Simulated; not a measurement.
# AlPt2: one candidate structure, part 2 of 4

Aim: relax AlPt2 from this start, structure listed in a database for this formula (Pnma, No. 62), and see where it ends.

DFT PBE, scalar-relativistic, plane waves, PAW.

## 3. Rough relaxation on the coarse mesh

Changes to input.yaml since step 2:

```diff
@@ -31 +31,6 @@
   eigenvalues: true
+relax:
+  adjacent_minimum: "off"
+  f_tol: 0.04
+  max_steps: 70
+  cell: { stress_tol: 0.4 }
```

The run is started by

```sh
> dft run input.yaml --threads 1 --pin off --max-ram 2560MiB --backend cpu --events-out ev --progress --plain --runs-dir out
```

What it wrote:

```text
Warning: RAYON_NUM_THREADS=1 ignored (pool sized by the plan → 1); use --threads N
Engine: dft, aarch64-unknown-linux-gnu
Pseudopotentials: kind: paw
Pseudopotential: Al, paw, valence charge 3, recommended cutoff 420 eV (normal), Al.paw
Pseudopotential: Pt, paw, valence charge 18, recommended cutoff 420 eV (normal), Pt.paw
Functional definition: PBE
  parameter kappa = 0.804
  parameter beta = 0.06672455060314922
  exchange = pbe_x(kappa = kappa, mu = beta*pi^2/3)
  correlation = pbe_c(beta = beta)
Crystal: 12 atoms, lattice volume = 175.279 Å³
Basis set: ecut = 420 eV, 3429 PW (Γ), exchange–correlation on 80×60×108 points (8 copies of the dense FFT grid, shifted against one another)
Bands: 94, of which v1, the nominal top of the filled ones, is band 78 counted from 1 (77 counted from 0)
Symmetry: 8 space group operations
Space group: Pnma (ITA 62), of the structure as read, at distance tolerance 5.6e-5 Å
k-points: 18 of 32
Non-local potential: Al, projectors of the file, l = 0: 2, l = 1: 2, l = 2: 1
Non-local potential: Pt, projectors of the file, l = 0: 3, l = 1: 2, l = 2: 2, l = 3: 1
PAW form: soft (Blöchl's): semilocal exchange-correlation on the pseudo side does not see the compensation charge
PAW one-centre angular grid: Al, 110 points (default); XC on 64 Gauss nodes
PAW one-centre angular grid: Pt, 590 points (default); XC on 64 Gauss nodes
Initial density: superposition of atomic densities (neutral atoms: chi_scale 0, normalization atom), corrected by the library's trained network
Initial wavefunctions: pseudopotential atomic-orbital guess
Functional: x = pbe(κ = 0.804, μ = 0.2195149727645171), c = pbe(β = 0.06672455060314922)
SCF iter   1: F=—  HF=-102344.284180 eV  |F-HF|=—  |Δ(HF+E_count)|=         —  Δρ=4.19e-3  dr2=8.01e-3  ethr=1.77e-3  ⟨swp⟩=5.2  Hψ=6035  notcnv=0  defer=42
preconditioner: auto → Resta (q_TF=auto, 2.676 Å⁻¹)  ε∞=11.9  [insulator: Δε(μ)=0.186 eV  Ē_g=8.163 eV  σ=0.100 eV  W_gap=0.76  n_scr=56 (ndim 8)  ℏωp=26.9 eV  f_vac=0.000  D(μ)=3.18/eV (n_scr^D=16)  ε∞_Penn≈11.9]
SCF iter   2: F=—  HF=-102344.289542 eV  |F-HF|=—  |Δ(HF+E_count)|=   5.36e-3  Δρ=2.40e-3  dr2=2.84e-3  ethr=5.14e-6  ⟨swp⟩=1.8  Hψ=2150  notcnv=0  defer=47
SCF iter   3: F=—  HF=-102344.291390 eV  |F-HF|=—  |Δ(HF+E_count)|=   1.85e-3  Δρ=2.19e-4  dr2=4.82e-5  ethr=1.82e-6  ⟨swp⟩=2.7  Hψ=2312  notcnv=0  defer=47
SCF iter   4: F=—  HF=-102344.291357 eV  |F-HF|=—  |Δ(HF+E_count)|=   3.34e-5  Δρ=7.79e-5  dr2=5.93e-6  ethr=3.09e-8  ⟨swp⟩=2.3  Hψ=2326  notcnv=0  defer=47
SCF iter   5: F=—  HF=-102344.291357 eV  |F-HF|=—  |Δ(HF+E_count)|=   4.72e-7  Δρ=1.20e-5  dr2=2.36e-7  ethr=3.80e-9  ⟨swp⟩=2.5  Hψ=2336  notcnv=0  defer=47
SCF iter   6: F=-102344.291357 eV  HF=-102344.291357 eV  |F-HF|=3.58e-9  |Δ(HF+E_count)|=   4.68e-8  Δρ=2.39e-6  dr2=7.69e-9  ethr=6.41e-11  ⟨swp⟩=8.4  Hψ=6611  notcnv=0
SCF 1 converged in 6 iterations: F = -102344.291357 eV  dr2 = 7.69e-9
relax step   1: F+E_penalty+E_count = -102344.29135651 eV  Δ(F+E_penalty+E_count) = +0.000e0 eV  max|allowed force component| = 1.135e-1 eV/Å  Δτ_max = 0.0000 Å  P = +4.905 GPa  Ω = 175.279 Å³  (6 SCF iters, dr2 threshold 1.00e-7 eV, accepted)
Crystal: 12 atoms, lattice volume = 183.491 Å³
Basis set: ecut = 420 eV, 3597 PW (Γ), exchange–correlation on 80×60×108 points (8 copies of the dense FFT grid, shifted against one another)
Initial density: handed on by an earlier stage of this run
Initial wavefunctions: those handed on with the density
iter 1 solved again at ethr=5.71e-5 eV; its pass at ethr=3.10e-3 eV (dr2=8.91e-2 eV) is discarded
SCF iter   1: F=—  HF=-102344.311844 eV  |F-HF|=—  |Δ(HF+E_count)|=         —  Δρ=6.60e-3  dr2=9.25e-2  ethr=5.71e-5  ⟨swp⟩=1.4  Hψ=6938  notcnv=0
preconditioner: auto → Resta (q_TF=auto, 2.655 Å⁻¹)  ε∞=12.4  [insulator: Δε(μ)=0.160 eV  Ē_g=7.804 eV  σ=0.100 eV  W_gap=0.69  n_scr=56 (ndim 8)  ℏωp=26.3 eV  f_vac=0.000  D(μ)=3.26/eV (n_scr^D=16)  ε∞_Penn≈12.4]
SCF iter   2: F=—  HF=-102344.294546 eV  |F-HF|=—  |Δ(HF+E_count)|=   1.73e-2  Δρ=3.54e-3  dr2=2.56e-2  ethr=5.71e-5  ⟨swp⟩=1.0  Hψ=1692  notcnv=0
SCF iter   3: F=—  HF=-102344.288795 eV  |F-HF|=—  |Δ(HF+E_count)|=   5.75e-3  Δρ=4.53e-4  dr2=3.04e-4  ethr=1.64e-5  ⟨swp⟩=2.1  Hψ=2458  notcnv=0
SCF iter   4: F=—  HF=-102344.288715 eV  |F-HF|=—  |Δ(HF+E_count)|=   8.02e-5  Δρ=1.04e-4  dr2=3.09e-5  ethr=1.95e-7  ⟨swp⟩=2.5  Hψ=2912  notcnv=0
SCF iter   5: F=—  HF=-102344.288708 eV  |F-HF|=—  |Δ(HF+E_count)|=   6.37e-6  Δρ=3.05e-5  dr2=1.69e-6  ethr=1.98e-8  ⟨swp⟩=2.1  Hψ=2500  notcnv=0
SCF iter   6: F=-102344.288708 eV  HF=-102344.288708 eV  |F-HF|=1.66e-8  |Δ(HF+E_count)|=   4.46e-7  Δρ=4.98e-6  dr2=3.93e-8  ethr=7.69e-10  ⟨swp⟩=5.4  Hψ=5927  notcnv=0
SCF 2 converged in 6 iterations: F = -102344.288708 eV  dr2 = 3.93e-8
relax step   2: F+E_penalty+E_count = -102344.28870799 eV  Δ(F+E_penalty+E_count) = +2.649e-3 eV  max|allowed force component| = 1.331e-1 eV/Å  Δτ_max = 0.0423 Å  P = -4.414 GPa  Ω = 183.491 Å³  energy of the carried Pulay correction = -3.551e-3 eV  (6 SCF iters, dr2 threshold 1.20e-6 eV, accepted)
Crystal: 12 atoms, lattice volume = 179.462 Å³
Basis set: ecut = 420 eV, 3521 PW (Γ), exchange–correlation on 80×60×108 points (8 copies of the dense FFT grid, shifted against one another)
iter 1 solved again at ethr=1.28e-5 eV; its pass at ethr=3.10e-3 eV (dr2=1.99e-2 eV) is discarded
SCF iter   1: F=—  HF=-102344.361194 eV  |F-HF|=—  |Δ(HF+E_count)|=         —  Δρ=3.06e-3  dr2=1.85e-2  ethr=1.28e-5  ⟨swp⟩=1.9  Hψ=6814  notcnv=0
preconditioner: auto → Resta (q_TF=auto, 2.665 Å⁻¹)  ε∞=12.2  [insulator: Δε(μ)=0.197 eV  Ē_g=7.952 eV  σ=0.100 eV  W_gap=0.79  n_scr=56 (ndim 8)  ℏωp=26.6 eV  f_vac=0.000  D(μ)=3.20/eV (n_scr^D=16)  ε∞_Penn≈12.2]
SCF iter   2: F=—  HF=-102344.357611 eV  |F-HF|=—  |Δ(HF+E_count)|=   3.58e-3  Δρ=1.62e-3  dr2=4.89e-3  ethr=1.19e-5  ⟨swp⟩=1.0  Hψ=1692  notcnv=0
SCF iter   3: F=—  HF=-102344.356505 eV  |F-HF|=—  |Δ(HF+E_count)|=   1.11e-3  Δρ=2.07e-4  dr2=5.67e-5  ethr=3.13e-6  ⟨swp⟩=2.1  Hψ=2436  notcnv=0
SCF iter   4: F=—  HF=-102344.356469 eV  |F-HF|=—  |Δ(HF+E_count)|=   3.60e-5  Δρ=4.36e-5  dr2=4.92e-6  ethr=3.64e-8  ⟨swp⟩=2.6  Hψ=2968  notcnv=0
iter 5 did not close the SCF: its close was put off for the readings that it lacked (scf_convergence_deferred on its scf_iter line)
SCF iter   5: F=-102344.356467 eV  HF=-102344.356468 eV  |F-HF|=1.28e-7  |Δ(HF+E_count)|=   9.33e-7  Δρ=1.17e-5  dr2=2.32e-7  ethr=3.15e-9  ⟨swp⟩=2.1  Hψ=2486  notcnv=0
SCF iter   6: F=-102344.356468 eV  HF=-102344.356468 eV  |F-HF|=2.49e-9  |Δ(HF+E_count)|=   5.89e-8  Δρ=1.96e-6  dr2=6.03e-9  ethr=1.48e-10  ⟨swp⟩=2.5  Hψ=4984  notcnv=0
SCF 3 converged in 6 iterations: F = -102344.356468 eV  dr2 = 6.03e-9
relax step   3: F+E_penalty+E_count = -102344.35646753 eV  Δ(F+E_penalty+E_count) = -6.776e-2 eV  max|allowed force component| = 5.458e-2 eV/Å  Δτ_max = 0.0221 Å  P = -0.244 GPa  Ω = 179.462 Å³  energy of the carried Pulay correction = -1.829e-3 eV  (6 SCF iters, dr2 threshold 1.20e-6 eV, accepted)
[... 12 lines left out ...]
relax step   4: F+E_penalty+E_count = -102344.35909244 eV  Δ(F+E_penalty+E_count) = -2.625e-3 eV  max|allowed force component| = 1.959e-2 eV/Å  Δτ_max = 0.0149 Å  P = -0.040 GPa  Ω = 179.226 Å³  energy of the carried Pulay correction = -1.727e-3 eV  (6 SCF iters, dr2 threshold 1.86e-7 eV, accepted)
Initial wavefunctions: pseudopotential atomic-orbital guess (no wavefunctions were taken with the density)
iter 1 solved again at ethr=5.81e-8 eV; its pass at ethr=3.10e-3 eV (dr2=9.07e-5 eV) is discarded
SCF iter   1: F=—  HF=-102344.360708 eV  |F-HF|=—  |Δ(HF+E_count)|=         —  Δρ=8.67e-5  dr2=9.99e-7  ethr=5.81e-8  ⟨swp⟩=3.0  Hψ=10144  notcnv=0
preconditioner: auto → Resta (q_TF=auto, 2.666 Å⁻¹)  ε∞=12.1  [insulator: Δε(μ)=0.195 eV  Ē_g=7.970 eV  σ=0.100 eV  W_gap=0.75  n_scr=56 (ndim 8)  ℏωp=26.6 eV  f_vac=0.000  D(μ)=3.13/eV (n_scr^D=16)  ε∞_Penn≈12.1]
SCF iter   2: F=—  HF=-102344.360722 eV  |F-HF|=—  |Δ(HF+E_count)|=   1.41e-5  Δρ=4.42e-5  dr2=2.39e-7  ethr=6.40e-10  ⟨swp⟩=2.0  Hψ=2515  notcnv=0
iter 3 did not close the SCF: its close was put off for the readings that it lacked (scf_convergence_deferred on its scf_iter line)
SCF iter   3: F=-102344.360728 eV  HF=-102344.360728 eV  |F-HF|=2.09e-8  |Δ(HF+E_count)|=   5.66e-6  Δρ=2.84e-6  dr2=1.32e-9  ethr=1.53e-10  ⟨swp⟩=3.0  Hψ=3099  notcnv=0
iter 4 did not close the SCF: its close was put off for the readings that it lacked (scf_convergence_deferred on its scf_iter line)
SCF iter   4: F=-102344.360728 eV  HF=-102344.360728 eV  |F-HF|=8.73e-11  |Δ(HF+E_count)|=   2.10e-8  Δρ=3.83e-7  dr2=9.83e-11  ethr=1.00e-12  ⟨swp⟩=2.0  Hψ=3099  notcnv=0
iter 5 did not close the SCF: its close was put off for the readings that it lacked (scf_convergence_deferred on its scf_iter line)
SCF iter   5: F=-102344.360728 eV  HF=-102344.360728 eV  |F-HF|=1.46e-11  |Δ(HF+E_count)|=  8.73e-11  Δρ=6.95e-8  dr2=7.95e-12  ethr=1.00e-12  ⟨swp⟩=1.0  Hψ=1692  notcnv=0
iter 6 did not close the SCF: its close was put off for the readings that it lacked (scf_convergence_deferred on its scf_iter line)
SCF iter   6: F=-102344.360728 eV  HF=-102344.360728 eV  |F-HF|=0.00e0  |Δ(HF+E_count)|=  1.46e-11  Δρ=1.16e-8  dr2=2.90e-13  ethr=1.00e-12  ⟨swp⟩=1.0  Hψ=1692  notcnv=0
SCF iter   7: F=-102344.360728 eV  HF=-102344.360728 eV  |F-HF|=1.46e-11  |Δ(HF+E_count)|=  1.46e-11  Δρ=2.32e-9  dr2=8.62e-15  ethr=1.00e-12  ⟨swp⟩=1.1  Hψ=3519  notcnv=0
SCF 5 converged in 7 iterations: F = -102344.360728 eV  dr2 = 8.62e-15
relax step   5: F+E_penalty+E_count = -102344.36072775 eV  Δ(F+E_penalty+E_count) = -1.635e-3 eV  max|allowed force component| = 1.960e-2 eV/Å  Δτ_max = 0.0000 Å  P = -0.041 GPa  Ω = 179.226 Å³  stress off target by 1.15e-1 GPa  SCF on the basis re-selected at this cell (its energy is not comparable with the rows above)  (7 SCF iters)
basis re-selected at this cell: Δ(F+E_penalty+E_count) = -1.635e-3 eV, ΔP = -0.001 GPa vs the last step (what re-selecting the basis moved, of the pressure what is left beyond the Pulay correction that the steps carried, after the strain that the cell walked since its last selection, with what the two solves' SCF thresholds leave and, on support functions, any second-order correction that the steps lacked; it is no measure of the basis error at this ecutwfc). This SCF's stress stands 1.15e-1 GPa from its target on what of the cell is left free (relax.cell.stress_tol is 4.00e-1 GPa) and its largest allowed force component is 1.96e-2 eV/Å (relax.f_tol is 4.00e-2 eV/Å): within both
SCF converged after 7 iterations
Free energy (F): -102344.360728 eV
Harris-Foulkes:  -102344.360728 eV  (|F-HF|=1.46e-11)
Internal energy: -102344.345060 eV  (E = F + TS)
E sigma→0 (E₀):  -102344.352894 eV
Entropy (-TS):   -0.015667 eV (-1.306 meV/atom)
Fermi energy:    18.575414 eV
--- Per-component energies (eV) ---
  E_band       = -1548.654804
  E_kinetic    = 5211.133792
  E_local      = -15486.310249  (includes V_loc(G=0)·N_el)
  E_nonlocal   = 1633.955484
  E_hartree    = 5983.439854
  E_xc         = -2262.128095
  E_vxc        = -2550.462133  (∫ρ·V_xc dr)
  E_paw        = -77501.800269  (= ΣΔE_a)
  E_vpaw       = -2323.852980  (= ΣTr[D̂ρ^β])
  E_aug_tail   = 0.001580  (compensation charges beyond the density's cutoff)
  E_ewald      = -19922.637157
  E_smearing   = -0.015667  (= −TS)
  E_closure    = 0.000000  (closes the sum)
  Σ components = -102344.360728   (vs F -102344.360728, Δ=0.00e0)
--- Forces (eV/Å), atoms counted from 1 ---
  atom   1  Al     0.00717466     0.00000000     0.00384129
  atom   2  Al    -0.00717466     0.00000000    -0.00384129
  atom   3  Al     0.00717466     0.00000000    -0.00384129
  atom   4  Al    -0.00717466     0.00000000     0.00384129
  atom   5  Pt     0.01579808    -0.00000000     0.01959657
  atom   6  Pt    -0.01579808     0.00000000    -0.01959657
  atom   7  Pt     0.01579808     0.00000000    -0.01959657
  atom   8  Pt    -0.01579808    -0.00000000     0.01959657
  atom   9  Pt     0.00829006    -0.00000000     0.00927287
  atom  10  Pt    -0.00829006     0.00000000    -0.00927287
  atom  11  Pt     0.00829006     0.00000000    -0.00927287
  atom  12  Pt    -0.00829006    -0.00000000     0.00927287
  max |Σ_I F_I| component: 5.20e-18 eV/Å
--- Stress (GPa, compression-positive) ---
        0.058903       0.000000       0.000000
        0.000000      -0.067766       0.000000
        0.000000       0.000000      -0.115461
  P = ⅓ Tr σ = -0.0414 GPa (-0.414 kbar)
--- Band table (eV; the first three rows and the last of 18) ---
  k-point 0: bands = ["-79.7697", "-79.7649", "-79.7600", "-79.7563", "-79.7533", "-79.7533", "-79.7532", "-79.7521", "-34.1564", "-34.1396", "-34.1212", "-34.0890", "-34.0675", "-34.0532", "-34.0480", "-34.0404", "-34.0388", "-34.0304", "-34.0150", "-33.9976", "-33.9856", "-33.9794", "-33.9755", "-33.9722", "-33.9629", "-33.9505", "-33.9393", "-33.9348", "-33.9336", "-33.8940", "-33.8933", "-33.8899", "7.9205", "10.3919", "10.4071", "11.8396", "11.9679", "12.5367", "12.8303", "12.8428", "12.8436", "12.8854", "13.2878", "13.3671", "13.4174", "13.4405", "13.6627", "13.7890", "13.9408", "14.0255", "14.0388", "14.2383", "14.9187", "14.9681", "15.3660", "15.3765", "15.4815", "15.5660", "15.6240", "15.6291", "15.7681", "15.8981", "16.1529", "16.1912", "16.3024", "16.3818", "16.3934", "16.6385", "16.8086", "17.0870", "17.1219", "17.2370", "17.4677", "17.5139", "17.5988", "17.9784", "17.9875", "18.1103", "18.8878", "19.4759", "20.3370", "20.8253", "21.1083", "22.4838", "22.9785", "23.3213", "23.4084", "23.8678", "23.8846", "24.3113", "25.3276", "25.7617", "25.7823", "25.7835"]
  k-point 1: bands = ["-79.7679", "-79.7679", "-79.7574", "-79.7574", "-79.7538", "-79.7538", "-79.7523", "-79.7523", "-34.1484", "-34.1484", "-34.1087", "-34.1087", "-34.0621", "-34.0621", "-34.0349", "-34.0349", "-34.0342", "-34.0342", "-34.0008", "-34.0008", "-33.9988", "-33.9988", "-33.9757", "-33.9757", "-33.9466", "-33.9466", "-33.9430", "-33.9430", "-33.9062", "-33.9062", "-33.8945", "-33.8945", "8.6201", "8.6201", "11.6162", "11.6162", "12.4864", "12.4864", "13.0211", "13.0211", "13.0808", "13.0808", "13.0828", "13.0828", "13.4221", "13.4221", "13.4923", "13.4923", "13.9022", "13.9022", "14.2496", "14.2496", "14.7813", "14.7813", "14.9083", "14.9083", "15.5053", "15.5053", "15.6526", "15.6526", "16.0159", "16.0159", "16.4566", "16.4566", "16.4921", "16.4921", "16.6259", "16.6259", "16.7903", "16.7903", "17.0543", "17.0543", "17.6879", "17.6879", "17.8579", "17.8579", "18.2245", "18.2245", "18.9709", "18.9709", "20.3767", "20.3767", "21.1015", "21.1015", "23.2105", "23.2105", "23.8469", "23.8469", "25.2642", "25.2642", "25.2857", "25.2857", "25.5427", "25.5427"]
  k-point 2: bands = ["-79.7677", "-79.7639", "-79.7592", "-79.7565", "-79.7551", "-79.7546", "-79.7533", "-79.7526", "-34.1558", "-34.1536", "-34.1039", "-34.1015", "-34.0772", "-34.0720", "-34.0503", "-34.0460", "-34.0303", "-34.0279", "-34.0262", "-34.0083", "-33.9862", "-33.9837", "-33.9598", "-33.9596", "-33.9536", "-33.9496", "-33.9385", "-33.9184", "-33.9163", "-33.9013", "-33.8972", "-33.8958", "8.5895", "10.6736", "10.8362", "11.5451", "11.9748", "12.3729", "12.7309", "12.8724", "13.1200", "13.2570", "13.3480", "13.5061", "13.6474", "13.6637", "13.9219", "13.9284", "14.1457", "14.1758", "14.4321", "14.5261", "14.6046", "14.6505", "14.7978", "15.3905", "15.4039", "15.4321", "15.5398", "15.5581", "15.8624", "15.8677", "15.8808", "15.9511", "16.2159", "16.3354", "16.4326", "16.4788", "16.5182", "16.6320", "16.7509", "16.7923", "17.0266", "17.2709", "17.2911", "17.8466", "18.0169", "18.7184", "19.2595", "19.5881", "20.0471", "20.4135", "21.1032", "21.1267", "21.9031", "22.8899", "23.1042", "23.3907", "23.5862", "23.6648", "24.1094", "24.8797", "25.7186", "26.3411"]
  k-point 17: bands = ["-79.7593", "-79.7593", "-79.7593", "-79.7593", "-79.7564", "-79.7564", "-79.7564", "-79.7564", "-34.0988", "-34.0988", "-34.0988", "-34.0988", "-34.0739", "-34.0739", "-34.0739", "-34.0739", "-34.0330", "-34.0330", "-34.0330", "-34.0330", "-33.9722", "-33.9722", "-33.9722", "-33.9722", "-33.9469", "-33.9469", "-33.9469", "-33.9469", "-33.9055", "-33.9055", "-33.9055", "-33.9055", "11.4512", "11.4512", "11.4512", "11.4512", "11.8787", "11.8787", "11.8787", "11.8787", "13.4559", "13.4559", "13.4559", "13.4559", "13.9788", "13.9788", "13.9788", "13.9788", "14.3480", "14.3480", "14.3480", "14.3480", "14.5510", "14.5510", "14.5510", "14.5510", "15.1960", "15.1960", "15.1960", "15.1960", "15.8065", "15.8065", "15.8065", "15.8065", "16.1578", "16.1578", "16.1578", "16.1578", "16.5191", "16.5191", "16.5191", "16.5191", "16.9127", "16.9127", "16.9127", "16.9127", "18.4831", "18.4831", "18.4831", "18.4831", "20.7063", "20.7063", "20.7063", "20.7063", "22.2084", "22.2084", "22.2084", "22.2084", "25.8113", "25.8113", "25.8113", "25.8113", "26.5533", "26.5533"]
--- Relaxed structure (4 steps of the walk, 4 accepted, 1 SCFs on fresh bases) ---
  F+E_penalty+E_count = -102344.36072775 eV   max|allowed force component| = 1.960e-2 eV/Å   (the final SCF, on the basis selected at the relaxed cell)
  cell:  # Å, volume = 179.2262 Å³
    - [5.4468149541401765, 3.46918494969189e-33, -3.839289288117043e-18]
    - [2.613025449198979e-33, 4.115811283048505, -1.6835547447306214e-33]
    - [-5.6346511139202205e-18, -3.2804020354592606e-33, 7.99472318705063]
  atoms:
    - { symbol: Al, position: [0.8075283217097334, 0.75, 0.8955358762266644] }
    - { symbol: Al, position: [0.19247167829026637, 0.25000000000000006, 0.10446412377333572] }
    - { symbol: Al, position: [0.3075283217097337, 0.75, 0.6044641237733359] }
    - { symbol: Al, position: [0.6924716782902663, 0.25000000000000006, 0.3955358762266644] }
    - { symbol: Pt, position: [0.45857357253868264, 0.75, 0.28985163980492995] }
    - { symbol: Pt, position: [0.5414264274613174, 0.25000000000000006, 0.7101483601950701] }
    - { symbol: Pt, position: [0.9585735725386828, 0.75, 0.21014836019507016] }
    - { symbol: Pt, position: [0.04142642746131741, 0.25000000000000006, 0.7898516398049301] }
    - { symbol: Pt, position: [0.33562856455664936, 0.75, 0.9322541331008843] }
    - { symbol: Pt, position: [0.6643714354433506, 0.25000000000000006, 0.06774586689911598] }
    - { symbol: Pt, position: [0.8356285645566495, 0.75, 0.5677458668991159] }
    - { symbol: Pt, position: [0.16437143544335064, 0.25000000000000006, 0.4322541331008841] }
```

It took 1.7 min on 1 thread of Arm Neoverse V1, shared host; peak memory 0.56 GiB.

Relaxation path:

```csv
step,energy from step 1 (eV/cell),largest force component (eV/Å),pressure (GPa),volume (Å³)
1,0.0000,0.1135,4.91,175.28
2,0.0026,0.1331,-4.41,183.49
3,-0.0651,0.0546,-0.24,179.46
4,-0.0677,0.0196,-0.04,179.23
5,-0.0694,0.0196,-0.04,179.23
```

Step 1 is the start. Step 5 repeats the geometry before it on a plane-wave basis chosen anew for that cell, so its energy need not be comparable with the rows above. The walk judges its steps with a correction for the finite basis (Pulay term) that this column leaves out, so accepted steps can climb here and lower ones be refused.

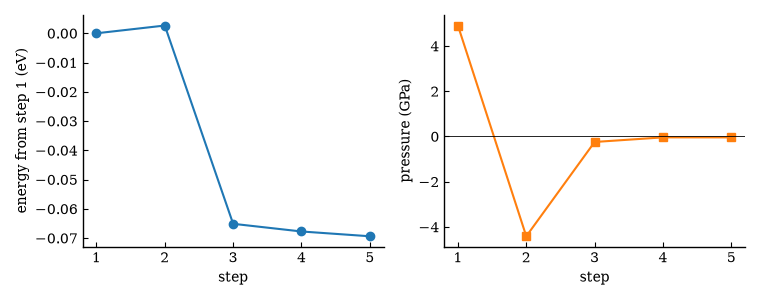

Energy and pressure along the relaxation.

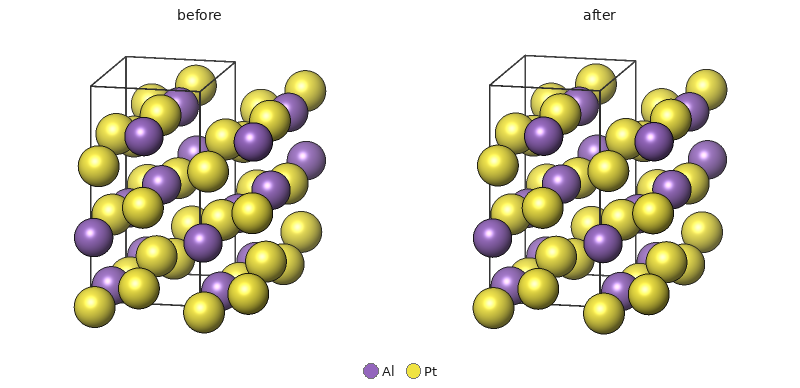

The structure before (left) and after (right) the relaxation, drawn at the same scale. The change is too small to see at this scale.

|  | before | after | change |
| --- | --- | --- | --- |
| a (Å) | 5.413 | 5.447 | +0.6 % |
| b (Å) | 4.077 | 4.116 | +1.0 % |
| c (Å) | 7.944 | 7.995 | +0.6 % |
| volume (Å³/atom) | 14.61 | 14.94 | +2.3 % |
| shortest distance (Å) | 2.543 | 2.564 | +0.8 % |
| space group (0.01 Å) | Pnma | Pnma | same |

Forces and stress were held to the start's 8 operations: a distortion of lower symmetry was not tested.

(Part 2 of 4 ends here.)
